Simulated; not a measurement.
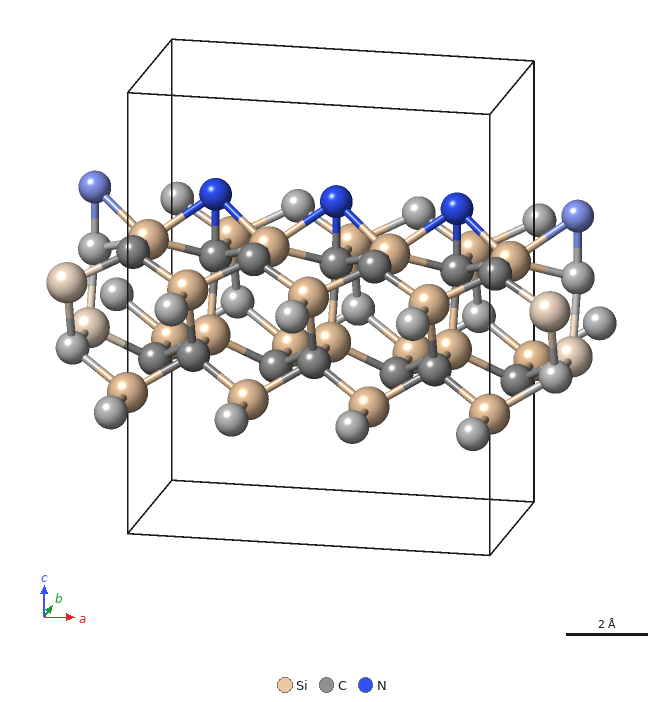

*The structure (ball-and-stick view of the 3 × 1 repeat of the cell, with the vacuum cut short, seen slightly off an axis; neighbours outside the cell are drawn fainter).*

# Single-point calculation, with input and output: Si4C4N (part 1 of 3)

Si4C4N (slab, 9 atoms in the cell), computed with DFT LDA, scalar-relativistic, plane waves, PAW, PAW set soft_1, spin-polarised.

The structure derives from an entry of the Crystallography Open Database. Figures and captions count atoms from 1; the log counts them from 0 in places.

Input
```yaml
crystal:
  lattice:
    - [3.0563072972, 0.0, 0.0]
    - [0.0, 5.0163291782, 0.0]
    - [0.0, 0.0, 20.4250251279]
  atoms:
    - { symbol: Si, position: [0.0, 0.9953970936, 0.1958381924] }
    - { symbol: C, position: [0.0, 0.6196029064, 0.1958381924] }
    - { symbol: Si, position: [0.5, 0.4953970936, 0.2390342185] }
    - { symbol: C, position: [0.5, 0.1196029064, 0.2390342185] }
    - { symbol: Si, position: [0.5, 0.9933394627, 0.3292347769] }
    - { symbol: C, position: [0.5, 0.6245248131, 0.3294620292] }
    - { symbol: Si, position: [0.0, 0.4657447869, 0.3562293512] }
    - { symbol: C, position: [0.0, 0.1236384371, 0.3635258748] }
    - { symbol: "N", position: [0.5, 0.6236384371, 0.4070998726], spin: 3.0 }
basis:
  ecutwfc: 420
kpoints:
  mp_grid: { grid: [9, 6, 1] }
hamiltonian:
  xc: lda
  pseudopotentials: { kind: paw, paw: { folder: soft_1 } }
scf:
  occupations: { method: gaussian, width: 0.05 }
output:
  forces: true
  eigenvalues: true
  populations: true
  write_density: true
  write_potential: true
  elf: true
  volumetric_format: npy
magnetization:
  spin_polarized: true
efield:
  axis: 3
  dipole_correction: true
  ramp_width: 0.04
```

Hardware: 1 thread of Intel Xeon (Sapphire Rapids), 32 GiB of memory available, shared host.

Launch command:
```bash
dft run input.yaml --threads 1 --pin off --max-ram 3072MiB --backend cpu --events-out ev --progress --plain --runs-dir out
```

What the program printed
```
Warning: [file] the record states the generating functional pbe (its physics header spells it `PBE`), which answers neither for hamiltonian.xc's functional nor for the lda family's — results may be inconsistent (PPs are generated against a specific XC)
Warning: [file] the record states the generating functional pbe (its physics header spells it `PBE`), which answers neither for hamiltonian.xc's functional nor for the lda family's — results may be inconsistent (PPs are generated against a specific XC)
Warning: [file] the record states the generating functional pbe (its physics header spells it `PBE`), which answers neither for hamiltonian.xc's functional nor for the lda family's — results may be inconsistent (PPs are generated against a specific XC)
Engine: dft, x86_64-unknown-linux-gnu
Pseudopotentials: kind: paw
Pseudopotential: Si, paw, valence charge 4, recommended cutoff 420 eV (normal), [file]
Pseudopotential: C, paw, valence charge 4, recommended cutoff 420 eV (normal), [file]
Pseudopotential: N, paw, valence charge 5, recommended cutoff 420 eV (normal), [file]
Functional definition: SPW92
  exchange = slater_x
  correlation = pw_c
Crystal: 9 atoms, lattice volume = 313.145 Å³
Basis set: ecut = 420 eV, 6091 PW (Γ)
Bands: 29, of which v1, the nominal top of the filled ones, is band 19 counted from 1 (18 counted from 0)
Symmetry: 2 space group operations
k-points: 20 of 54 (time reversal used)
Non-local potential: Si, projectors of the file, l = 0: 2, l = 1: 2, l = 2: 1
Non-local potential: C, projectors of the file, l = 0: 2, l = 1: 2, l = 2: 1
Non-local potential: N, projectors of the file, l = 0: 2, l = 1: 2, l = 2: 1
PAW form: soft (Blöchl's): semilocal exchange-correlation on the pseudo side does not see the compensation charge
PAW frozen core: Si, regenerated for the run's functional, and the local potential with it (the file was generated under x = pbe(κ = 0.804, μ = 0.2195149727645171), c = pbe(β = 0.06672455060314922))
PAW frozen core: C, regenerated for the run's functional, and the local potential with it (the file was generated under x = pbe(κ = 0.804, μ = 0.2195149727645171), c = pbe(β = 0.06672455060314922))
PAW frozen core: N, regenerated for the run's functional, and the local potential with it (the file was generated under x = pbe(κ = 0.804, μ = 0.2195149727645171), c = pbe(β = 0.06672455060314922))
PAW one-centre angular grid: Si, 110 points (default); XC on 64 Gauss nodes
PAW one-centre angular grid: C, 110 points (default); XC on 64 Gauss nodes
PAW one-centre angular grid: N, 110 points (default); XC on 64 Gauss nodes
Initial density: superposition of atomic densities (neutral atoms: chi_scale 0, normalization atom)
Starting moments: Σ|m| = 3 μB on 1 of 9 sites
Initial wavefunctions: pseudopotential atomic-orbital guess
Functional: x = slater, c = lda
```

Time and hardware: the LDA single point behind this (9 atoms in its input) took 82 s on one thread of Intel Xeon Platinum 8488C (Sapphire Rapids). The machine was shared with other jobs. The program was a development build.
